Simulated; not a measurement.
# Single-point calculation of TaC

TaC (2 atoms in the cell), computed with DFT, PBE, plane waves, PAW, no spin polarisation (unnamed code).

The structure derives from an entry of the Crystallography Open Database.

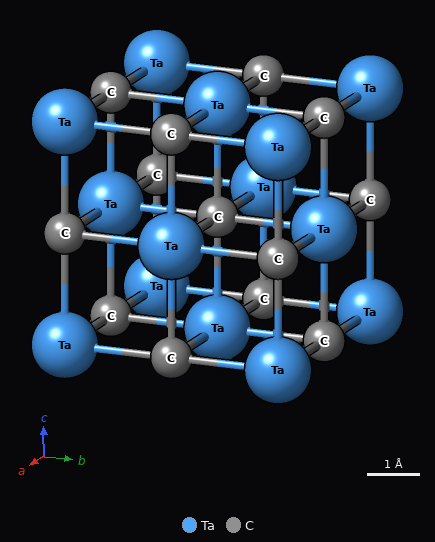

Fig. 1: The structure (ball-and-stick view of the cell 4 times as large as that of the calculation, set on its symmetry axes, seen slightly off an axis). Near neighbours in the crystal (not all of them lie inside the picture): Ta has 6 C at 2.24 Å; C has 6 Ta at 2.24 Å.

Input
```yaml
crystal:
  lattice:
    - [3.1644852995, 0.0, 0.0]
    - [-1.5822426497, 2.7405246593, 0.0]
    - [1.5822426497, 0.9135082198, 2.5837914274]
  atoms:
    - { symbol: Ta, position: [0.0, 0.0, 0.0] }
    - { symbol: C, position: [0.0, 0.5, 0.5] }
kpoints:
  mp_grid: { grid: [12, 12, 13] }
hamiltonian:
  xc: pbe
  pseudopotentials: { kind: paw, source: jth }
scf:
  occupations: { method: gaussian, width: 0.1 }
  convergence: { dr2_threshold: 1.0e-08 }
output:
  forces: true
  eigenvalues: true
  stress: true
```

Command:
```bash
dft run input.yaml --threads 2 --pin off --max-ram 5632MiB --backend cpu --events-out ev --progress --plain --runs-dir out
```

Output
```
Warning: [file] the checks of this Ta dataset prove no rule for summing its radial tables, as where they were carried onto another mesh than they were made on, and Gregory's rule is taken, under which a leading mesh point left out moves its sums only by what lay on the interval it spanned. That does not make them correct, and they differ from Quantum ESPRESSO's on this file; a re-export a fraction of a mesh step off can move them. hamiltonian.pseudopotentials.radial_quadrature: simpson_from_first_knot sums it by `pw.x`'s rule; on a PAW file no value gives `pw.x`'s numbers. What more to know: hamiltonian.pseudopotentials.radial_quadrature, in the input reference
Warning: [file] the checks of this C dataset prove no rule for summing its radial tables, as where they were carried onto another mesh than they were made on, and Gregory's rule is taken, under which a leading mesh point left out moves its sums only by what lay on the interval it spanned. That does not make them correct, and they differ from Quantum ESPRESSO's on this file; a re-export a fraction of a mesh step off can move them. hamiltonian.pseudopotentials.radial_quadrature: simpson_from_first_knot sums it by `pw.x`'s rule; on a PAW file no value gives `pw.x`'s numbers. What more to know: hamiltonian.pseudopotentials.radial_quadrature, in the input reference
Warning: crystal.symmetry: narrowed to the stabiliser of the k-point mesh — unitary ops 48 → 4; excluded 44 operations that carry a point of the 12×12×13 mesh (shift [0, 0, 0]) off the mesh (the run samples exactly the mesh kpoints.mp_grid names, as under crystal.symmetry.detect: false, and its converged state has the mesh's symmetry, not the crystal's; ε∞, the Born charges and the force constants of a linear response (`dielectric:` by the response, `phonons.method: dfpt`) are averaged over those of the crystal's operations that the state keeps within a tolerance, where `mesh_tensors`, `unaveraged_element` or `gamma_mean_max_change_ev_ang2` stands beside them; a row that `dielectric.field_direction` solves alone is averaged likewise, with nothing beside; a Γ-centred mesh of equal divisions is mapped onto itself by every operation and keeps the whole group, as does a half-shifted one under kpoints.further_shifts: images)
Warning: output.stress: scf.convergence.dr2_threshold = 1e-8 eV is looser than the 2e-10 eV advised for a printed stress (1e-10 eV for each atom of the cell: 2). What an SCF threshold leaves in a stress goes as its square root, and in the free energy as the threshold itself, and one threshold admits the most on a small cell: of the crystals measured, under no hybrid functional and no lock of the moments, on runs that ended without the residual-converged pass, on stresses that held no estimate of that error, the worst erred by over 100 MPa in a component at 1e-7 eV an atom and by under 5 at 1e-10. Set scf.convergence.dr2_threshold to 2e-10 eV or tighter. The threshold is an SCF's pass mark: one that does not reach it within its budget of iterations ends unconverged, or closes short of it on a stop that the run arms, and scf.convergence.dr2_threshold's page says what that costs each kind of run
Engine: dft, aarch64-unknown-linux-gnu
Pseudopotentials: kind: paw
Pseudopotential: Ta, paw, valence charge 13, recommended cutoff 1290 eV (normal), Ta.paw
Pseudopotential: C, paw, valence charge 4, recommended cutoff 780 eV (normal), C.paw
Functional definition: PBE
  parameter kappa = 0.804
  parameter beta = 0.06672455060314922
  exchange = pbe_x(kappa = kappa, mu = beta*pi^2/3)
  correlation = pbe_c(beta = beta)
Crystal: 2 atoms, lattice volume = 22.408 Å³
Basis set: ecut = 1290 eV, 2397 PW (Γ), exchange–correlation on 108×108×108 points (8 copies of the dense FFT grid, shifted against one another)
Bands: 13, of which v1, the nominal top of the filled ones, is band 9 counted from 1 (8 counted from 0)
Symmetry: 4 space group operations
k-points: 511 of 1872
Non-local potential: Ta, projectors of the file, l = 0: 2, l = 1: 2, l = 2: 2
Non-local potential: C, projectors of the file, l = 0: 2, l = 1: 2
PAW form: soft (Blöchl's): semilocal exchange-correlation on the pseudo side does not see the compensation charge
PAW one-centre angular grid: Ta, 590 points (default); XC on 126 of its mesh's 976 points in the sphere
PAW one-centre angular grid: C, 110 points (default); XC on 81 of its mesh's 739 points in the sphere
Initial density: superposition of atomic densities (chi_scale 0.1, normalization cell, long waves kept (reshape's long-wave potential 0.00 eV rms))
Initial wavefunctions: pseudopotential atomic-orbital guess
Functional: x = pbe(κ = 0.804, μ = 0.2195149727645171), c = pbe(β = 0.06672455060314922)
SCF iter   1: F=—  HF=-10146.200640 eV  |F-HF|=—  |Δ(HF+E_count)|=         —  Δρ=1.12e-1  dr2=4.05e0  ethr=3.10e-3  ⟨swp⟩=6.7  Hψ=44606  notcnv=0
preconditioner: auto → none  [metal: Δε(μ)=0.001 eV  Ē_g=10.992 eV  σ=0.100 eV  W_gap=0.01  n_scr=8 (ndim 8)  ℏωp=23.5 eV  f_vac=0.000  D(μ)=0.78/eV (n_scr^D=8)  sad-step TF]
SCF iter   2: F=—  HF=-10145.642637 eV  |F-HF|=—  |Δ(HF+E_count)|=   5.58e-1  Δρ=7.38e-2  dr2=1.79e0  ethr=3.10e-3  ⟨swp⟩=2.0  Hψ=12773  notcnv=0  defer=205
SCF iter   3: F=—  HF=-10145.186984 eV  |F-HF|=—  |Δ(HF+E_count)|=   4.56e-1  Δρ=5.18e-3  dr2=3.03e-3  ethr=3.10e-3  ⟨swp⟩=3.0  Hψ=12271  notcnv=0  defer=209
SCF iter   4: F=—  HF=-10145.187481 eV  |F-HF|=—  |Δ(HF+E_count)|=   4.97e-4  Δρ=1.38e-3  dr2=1.28e-4  ethr=1.78e-5  ⟨swp⟩=2.2  Hψ=16019  notcnv=0  defer=194
SCF iter   5: F=—  HF=-10145.187745 eV  |F-HF|=—  |Δ(HF+E_count)|=   2.64e-4  Δρ=1.59e-4  dr2=2.61e-6  ethr=7.52e-7  ⟨swp⟩=2.0  Hψ=8754  notcnv=0  defer=194
SCF iter   6: F=—  HF=-10145.187743 eV  |F-HF|=—  |Δ(HF+E_count)|=   2.13e-6  Δρ=1.73e-5  dr2=6.70e-8  ethr=1.53e-8  ⟨swp⟩=2.3  Hψ=9612  notcnv=0  defer=194
SCF iter   7: F=-10145.187743 eV  HF=-10145.187743 eV  |F-HF|=3.82e-11  |Δ(HF+E_count)|=   1.17e-8  Δρ=8.26e-7  dr2=9.25e-11  ethr=5.88e-11  ⟨swp⟩=7.5  Hψ=33609  notcnv=0
SCF 1 converged in 7 iterations: F = -10145.187743 eV  dr2 = 9.25e-11
  greatest PAW one-centre occupation: 0.998 electrons in one spin orbital (limit 2), on the Ta atom at site 0 (counted from 0), in its partial waves of l = 0
SCF converged after 7 iterations
Free energy (F): -10145.187743 eV
Harris-Foulkes:  -10145.187743 eV  (|F-HF|=3.82e-11)
Internal energy: -10145.185192 eV  (E = F + TS)
E sigma→0 (E₀):  -10145.186467 eV
Entropy (-TS):   -0.002550 eV (-1.275 meV/atom)
Fermi energy:    19.508384 eV
--- Per-component energies (eV) ---
  E_band       = -73.711891
  E_kinetic    = 252.130191
  E_local      = 20.848428  (includes V_loc(G=0)·N_el)
  E_nonlocal   = -334.263164
  E_hartree    = 211.413915
  E_xc         = -281.399473
  E_vxc        = -170.862894  (∫ρ·V_xc dr)
  E_paw        = -8466.996956  (= ΣΔE_a)
  E_vpaw       = -264.392289  (= ΣTr[D̂ρ^β])
  E_aug_tail   = 0.000007  (compensation charges beyond the density's cutoff)
  E_ewald      = -1546.918140
  E_smearing   = -0.002550  (= −TS)
  E_closure    = 0.000000  (closes the sum)
  Σ components = -10145.187743   (vs F -10145.187743, Δ=0.00e0)
--- Forces (eV/Å), atoms counted from 1 ---
  atom   1  Ta     0.00000000     0.00000000     0.00000000
  atom   2  C      0.00000000     0.00000000     0.00000000
  max |Σ_I F_I| component: 7.89e-31 eV/Å
--- Stress (GPa, compression-positive) ---
        0.110431      -0.359208       0.352822
       -0.359208       0.525208       0.203702
        0.352822       0.203702      -0.182010
  P = ⅓ Tr σ = 0.1512 GPa (1.512 kbar)
--- Band table (eV; the first three rows and the last of 511) ---
  k-point 0: bands = ["-49.3927", "-15.6323", "-15.6261", "-15.6249", "4.7694", "18.1715", "18.1720", "18.1772", "18.9977", "19.0022", "19.0026", "20.1245", "20.1295"]
  k-point 1: bands = ["-49.3902", "-15.6704", "-15.6333", "-15.6291", "4.9319", "17.3519", "17.7384", "17.7389", "18.6486", "18.6489", "19.4688", "21.2389", "21.2431"]
  k-point 2: bands = ["-49.3834", "-15.7824", "-15.6450", "-15.6407", "5.4010", "16.0303", "16.6359", "16.6383", "19.0125", "19.0144", "19.9329", "22.9311", "22.9351"]
  k-point 510: bands = ["-49.3493", "-16.3002", "-15.7093", "-15.6995", "9.0453", "10.9063", "14.0936", "14.1137", "22.0117", "22.1686", "23.0570", "25.0060", "29.0993"]
```

Results in brief

| quantity | value |
| --- | --- |
| outcome | converged |
| space group (tolerance 0.01 Å) | Fm-3m (225) |
| electrons treated | 17 |
| free energy | −10145.1877 eV |
| Fermi energy | 19.508 eV |
| gap on the k-point mesh | none (metallic) |
| pressure | 0.15 GPa |
| largest force (length of the vector) | under 0.001 eV/Å |
| hardware | 2 threads of Arm Neoverse V1, 24 GiB of memory available, shared host |
| wall time | 20 s (CPU time 39 s) |
| peak memory | 0.96 GiB |

Settings chosen away from the usual ones: scf.convergence.dr2_threshold set to 1e-08; hamiltonian.pseudopotentials set to {"kind": "paw", "source": "jth"}; basis.ecutwfc removed. Notes on the run: the SCF threshold is looser than advised for the printed stress; the k-point mesh lowers the symmetry that the run can use. Spin–orbit coupling is left out, which matters for Ta.
